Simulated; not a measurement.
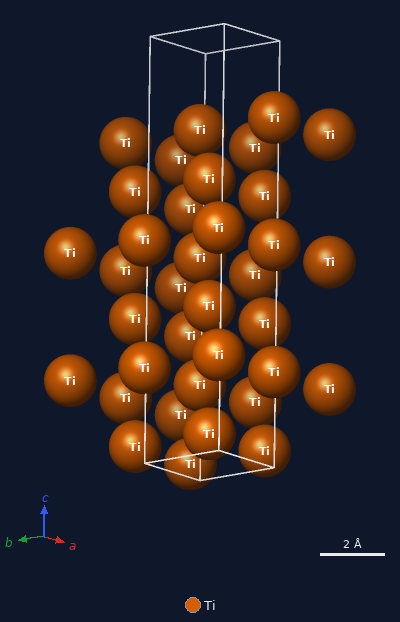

The input geometry (spheres-only view of the cell of the calculation, repeated 2 × 2 × 1, seen at an oblique angle). An atom can appear more than once, as a periodic image.

**Run report: Ti, single-point calculation**

System: Ti (6 atoms in the cell).
Method: DFT PBE, scalar-relativistic, plane waves, PAW, PAW set soft_1, no spin polarisation.

The structure derives from an entry of the Crystallography Open Database. Figures and captions count atoms from 1; the log counts them from 0 in places.

## Input
```yaml
crystal:
  lattice:
    - [-2.0558584512, -2.0558584512, 0.0]
    - [2.0558584512, -2.0558584512, 0.0]
    - [-0.2055858451, -0.2055858451, 13.835150707]
  atoms:
    - { symbol: Ti, position: [-0.0817267273, 0.0, 0.8172672734] }
    - { symbol: Ti, position: [0.4925716484, 0.5, 0.0742835161] }
    - { symbol: Ti, position: [-0.0222880268, 0.0, 0.2228802675] }
    - { symbol: Ti, position: [0.4628522981, 0.5, 0.371477019] }
    - { symbol: Ti, position: [-0.052007377, 0.0, 0.5200737705] }
    - { symbol: Ti, position: [0.4331329478, 0.5, 0.6686705219] }
basis:
  ecutwfc: 520.0
kpoints:
  mp_grid: { grid: [15, 15, 4] }
hamiltonian:
  xc: pbe
  pseudopotentials: { kind: paw, paw: { folder: soft_1 } }
scf:
  occupations: { method: gaussian, width: 0.15 }
output:
  forces: true
  stress: true
  eigenvalues: true
  write_density: true
  write_potential: true
  elf: true
  volumetric_format: npy
```

Command:
```bash
dft run input.yaml --threads 2 --pin off --max-ram 4096MiB --backend cpu --events-out ev --progress --plain --runs-dir out
```

## Output
```
Engine: dft, x86_64-unknown-linux-gnu
Pseudopotentials: kind: paw
Pseudopotential: Ti, paw, valence charge 12, recommended cutoff 420 eV (normal), [file]
Functional definition: PBE
  parameter kappa = 0.804
  parameter beta = 0.06672455060314922
  exchange = pbe_x(kappa = kappa, mu = beta*pi^2/3)
  correlation = pbe_c(beta = beta)
Crystal: 6 atoms, lattice volume = 116.950 Å³
Basis set: ecut = 520 eV, 3181 PW (Γ), exchange–correlation on 48×48×216 points (8 copies of the dense FFT grid, shifted against one another)
Bands: 44, of which v1, the nominal top of the filled ones, is band 36 counted from 1 (35 counted from 0)
Symmetry: 4 space group operations
Space group: P21/m (ITA 11), of the structure as read, at distance tolerance 4.9e-5 Å
k-points: 248 of 900
Non-local potential: Ti, projectors of the file, l = 0: 3, l = 1: 2, l = 2: 3, l = 3: 1
PAW form: soft (Blöchl's): semilocal exchange-correlation on the pseudo side does not see the compensation charge
PAW one-centre angular grid: Ti, 590 points (default); XC on 64 Gauss nodes
Initial density: superposition of atomic densities (chi_scale 0.1, normalization cell)
Initial wavefunctions: pseudopotential atomic-orbital guess
Functional: x = pbe(κ = 0.804, μ = 0.2195149727645171), c = pbe(β = 0.06672455060314922)
SCF iter   1: F=—  HF=-15000.521394 eV  |F-HF|=—  |Δ(HF+E_count)|=         —  Δρ=8.36e-2  dr2=1.02e2  ethr=3.10e-3  ⟨swp⟩=6.2  Hψ=39107  notcnv=0
preconditioner: auto → Kerker (q_TF=auto, 2.516 Å⁻¹)  [metal: Δε(μ)=0.002 eV  Ē_g=2.750 eV  σ=0.150 eV  W_gap=0.01  n_scr=30 (ndim 8)  ℏωp=16.8 eV  f_vac=0.000  D(μ)=9.42/eV (n_scr^D=110)]
SCF iter   2: F=—  HF=-14997.800849 eV  |F-HF|=—  |Δ(HF+E_count)|=    2.72e0  Δρ=3.22e-2  dr2=1.77e1  ethr=3.10e-3  ⟨swp⟩=3.2  Hψ=19157  notcnv=0  defer=168
SCF iter   3: F=—  HF=-14997.060270 eV  |F-HF|=—  |Δ(HF+E_count)|=   7.41e-1  Δρ=1.69e-2  dr2=8.10e-1  ethr=3.10e-3  ⟨swp⟩=3.9  Hψ=21188  notcnv=0  defer=158
SCF iter   4: F=—  HF=-14996.960293 eV  |F-HF|=—  |Δ(HF+E_count)|=   1.00e-1  Δρ=1.07e-2  dr2=1.18e0  ethr=1.12e-3  ⟨swp⟩=3.3  Hψ=17685  notcnv=0  defer=113
SCF iter   5: F=—  HF=-14996.939931 eV  |F-HF|=—  |Δ(HF+E_count)|=   2.04e-2  Δρ=4.47e-3  dr2=2.43e-1  ethr=1.12e-3  ⟨swp⟩=1.8  Hψ=11712  notcnv=0  defer=105
SCF iter   6: F=—  HF=-14996.934060 eV  |F-HF|=—  |Δ(HF+E_count)|=   5.87e-3  Δρ=6.52e-4  dr2=7.81e-3  ethr=3.38e-4  ⟨swp⟩=1.0  Hψ=10929  notcnv=0  defer=105
SCF iter   7: F=—  HF=-14996.933834 eV  |F-HF|=—  |Δ(HF+E_count)|=   2.26e-4  Δρ=1.71e-4  dr2=7.33e-5  ethr=1.08e-5  ⟨swp⟩=2.0  Hψ=12447  notcnv=0  defer=105
SCF iter   8: F=—  HF=-14996.933855 eV  |F-HF|=—  |Δ(HF+E_count)|=   2.11e-5  Δρ=7.97e-5  dr2=4.70e-5  ethr=1.02e-7  ⟨swp⟩=2.1  Hψ=13621  notcnv=0  defer=105
SCF iter   9: F=—  HF=-14996.933854 eV  |F-HF|=—  |Δ(HF+E_count)|=   1.06e-6  Δρ=2.29e-5  dr2=2.41e-6  ethr=6.53e-8  ⟨swp⟩=1.0  Hψ=10823  notcnv=0  defer=105
SCF iter  10: F=—  HF=-14996.933854 eV  |F-HF|=—  |Δ(HF+E_count)|=   3.33e-8  Δρ=6.26e-6  dr2=1.22e-7  ethr=3.35e-9  ⟨swp⟩=2.0  Hψ=11892  notcnv=0  defer=105
SCF iter  11: F=-14996.933854 eV  HF=-14996.933854 eV  |F-HF|=5.96e-9  |Δ(HF+E_count)|=   5.10e-9  Δρ=1.35e-6  dr2=7.23e-9  ethr=1.39e-10  ⟨swp⟩=14.3  Hψ=71281  notcnv=0
SCF 1 converged in 11 iterations: F = -14996.933854 eV  dr2 = 7.23e-9
  greatest PAW one-centre occupation: 0.999 electrons in one spin orbital (limit 2), on the Ti atom at site 5 (counted from 0), in its partial waves of l = 0
```

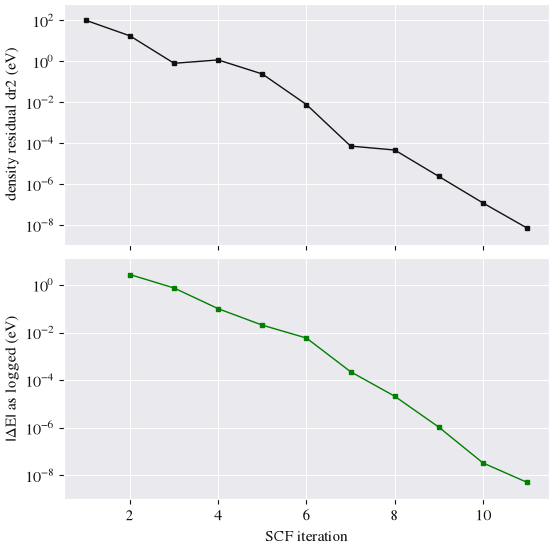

Convergence of the self-consistent field: density residual dr2 and size of the energy change against the SCF iteration. The residual falls almost steadily, with no more than small rises.

```
SCF converged after 11 iterations
Free energy (F): -14996.933854 eV
Harris-Foulkes:  -14996.933854 eV  (|F-HF|=5.96e-9)
Internal energy: -14996.835938 eV  (E = F + TS)
E sigma→0 (E₀):  -14996.884896 eV
Entropy (-TS):   -0.097916 eV (-16.319 meV/atom)
Fermi energy:    11.411529 eV
--- Per-component energies (eV) ---
  E_band       = -1079.581744
  E_kinetic    = 1680.245219
  E_local      = -7006.074654  (includes V_loc(G=0)·N_el)
  E_nonlocal   = 363.148798
  E_hartree    = 2896.864070
  E_xc         = -693.545270
  E_vxc        = -868.103073  (∫ρ·V_xc dr)
  E_paw        = -6252.530237  (= ΣΔE_a)
  E_vpaw       = -1042.527231  (= ΣTr[D̂ρ^β])
  E_aug_tail   = -0.000178  (compensation charges beyond the density's cutoff)
  E_ewald      = -5984.943686
  E_smearing   = -0.097916  (= −TS)
  E_closure    = -0.000000  (closes the sum)
  Σ components = -14996.933854   (vs F -14996.933854, Δ=0.00e0)
--- Forces (eV/Å), atoms counted from 1 ---
  atom   1  Ti    -0.02013446    -0.02013446     0.18929226
  atom   2  Ti     0.02013446     0.02013446    -0.18929226
  atom   3  Ti    -0.00728277    -0.00728277    -0.56917770
  atom   4  Ti     0.00154626     0.00154626    -0.03233862
  atom   5  Ti    -0.00154626    -0.00154626     0.03233862
  atom   6  Ti     0.00728277     0.00728277     0.56917770
  max |Σ_I F_I| component: 8.67e-19 eV/Å
--- Stress (GPa, compression-positive) ---
       -4.106621      -0.006451       0.039073
       -0.006451      -4.106621       0.039073
        0.039073       0.039073      -6.183511
  P = ⅓ Tr σ = -4.7989 GPa (-47.989 kbar)
--- Band table (eV; the first three rows and the last of 248) ---
  k-point 0: bands = ["-45.5170", "-45.5164", "-45.2369", "-45.2048", "-45.1533", "-45.1041", "-21.8739", "-21.8588", "-21.6707", "-21.5663", "-21.5655", "-21.5654", "-21.5643", "-21.4875", "-21.3398", "-21.3397", "-21.3018", "-21.2947", "-21.2941", "-21.2212", "-21.2208", "-21.1765", "-21.1487", "-21.1487", "5.5566", "6.3668", "6.9219", "8.4150", "8.5874", "8.9190", "9.8021", "10.0985", "10.5223", "10.6545", "11.1060", "11.6545", "12.1266", "12.3807", "12.3820", "12.6112", "12.6855", "12.6887", "12.8027", "13.0841"]
  k-point 1: bands = ["-45.5170", "-45.5164", "-45.2369", "-45.2048", "-45.1533", "-45.1041", "-21.8720", "-21.8610", "-21.6699", "-21.5662", "-21.5655", "-21.5653", "-21.5644", "-21.4882", "-21.3398", "-21.3396", "-21.3014", "-21.2947", "-21.2941", "-21.2212", "-21.2208", "-21.1766", "-21.1487", "-21.1487", "5.5818", "6.2355", "7.1408", "8.1131", "8.7638", "8.9189", "9.8046", "10.0897", "10.5369", "10.6739", "11.0898", "11.6662", "12.1228", "12.3861", "12.3863", "12.6673", "12.6683", "12.6951", "12.8030", "13.1176"]
  k-point 2: bands = ["-45.5170", "-45.5164", "-45.2369", "-45.2048", "-45.1533", "-45.1041", "-21.8685", "-21.8649", "-21.6692", "-21.5662", "-21.5656", "-21.5652", "-21.5645", "-21.4889", "-21.3398", "-21.3396", "-21.3009", "-21.2947", "-21.2941", "-21.2212", "-21.2208", "-21.1768", "-21.1487", "-21.1487", "5.6121", "6.1330", "7.4174", "7.8152", "8.8452", "8.9179", "9.8072", "10.0811", "10.5516", "10.6931", "11.0736", "11.6776", "12.1188", "12.3909", "12.3920", "12.6490", "12.6535", "12.7480", "12.8752", "13.1453"]
  k-point 247: bands = ["-45.4334", "-45.4334", "-45.1087", "-45.1086", "-45.0850", "-45.0841", "-21.8883", "-21.8880", "-21.8859", "-21.8854", "-21.7350", "-21.7346", "-21.6984", "-21.6967", "-21.6110", "-21.6088", "-21.5034", "-21.4967", "-21.4026", "-21.3939", "-21.3728", "-21.3703", "-21.3439", "-21.3401", "9.0203", "9.0475", "9.4572", "9.4793", "9.8499", "9.8508", "9.9168", "9.9224", "10.2131", "10.2258", "10.7896", "10.8113", "11.5649", "11.6151", "12.6272", "12.6529", "13.3903", "13.4366", "13.9677", "13.9725"]
```

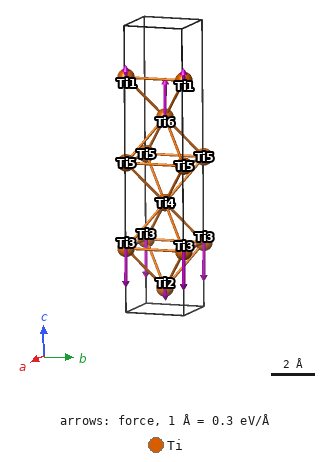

Forces on the atoms as pink arrows (ball-and-stick view of the cell of the calculation, seen slightly off an axis; atoms are numbered from 1 in the order of the input); the smallest are left out. The largest act on Ti3, Ti6 (0.57 eV/Å); Ti1, Ti2 (0.19 eV/Å). The geometry is not a stationary point of this energy.

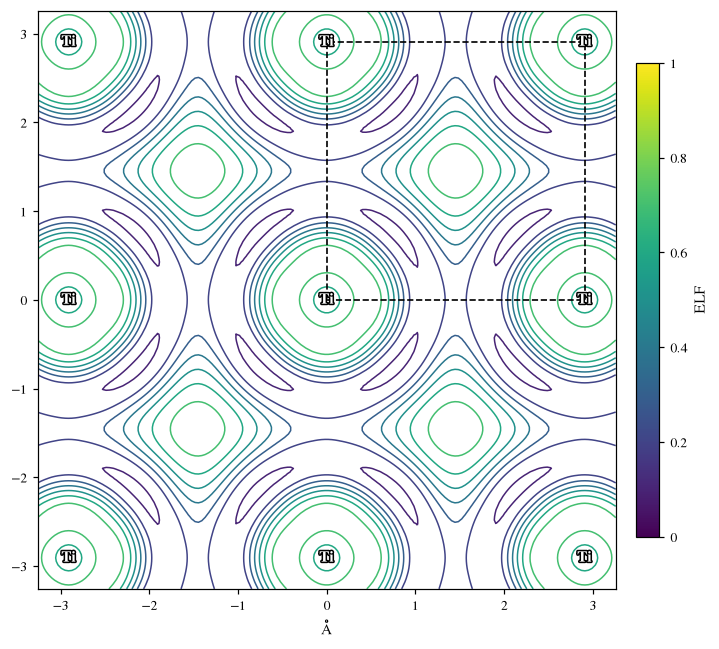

ELF on the (001) plane of the conventional cell. The section cuts through Ti sites. Ti–Ti (2.91 Å): the ELF is about 0.25 at the midpoint; no shared electron pair.  The strong features right at Ti lie inside the PAW spheres (semicore, d or f shells) and say nothing about bonding. In a PAW calculation such maps are meaningful between the atoms, not at the nuclei.

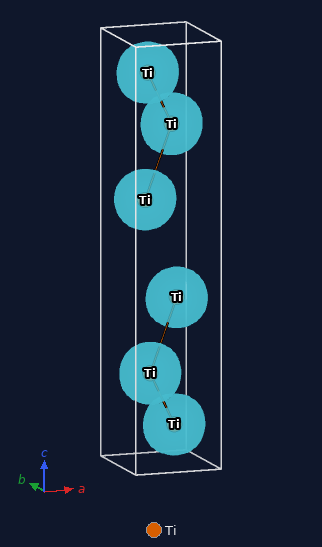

Isosurface of the valence electron density at 0.4 e/Å³ (cyan), seen slightly off an axis. Sticks mark near contacts. The outline is the cell set on symmetry axes. At this value the density breaks into separate islands; it holds about 75 % of the electrons treated as valence (semicore included). It is pinched off along the Ti–Ti (2.91 Å) contacts. On the grid the lowest density along these lines, outside the cores, is 0.2 e/Å³ (Ti–Ti, 2.91 Å).

## Key numbers

```csv
quantity,value
outcome,converged
space group (tolerance 0.01 Å),P2₁/m (11)
electrons treated,72
free energy,−14996.9339 eV
Fermi energy,11.412 eV
gap on the k-point mesh,none (metallic)
pressure,−4.80 GPa
largest force (length of the vector),0.569 eV/Å
hardware,"2 threads of Intel Xeon (Sapphire Rapids), 32 GiB of memory available, shared host"
wall time,46 s (CPU time 92 s)
peak memory,1.3 GiB
```
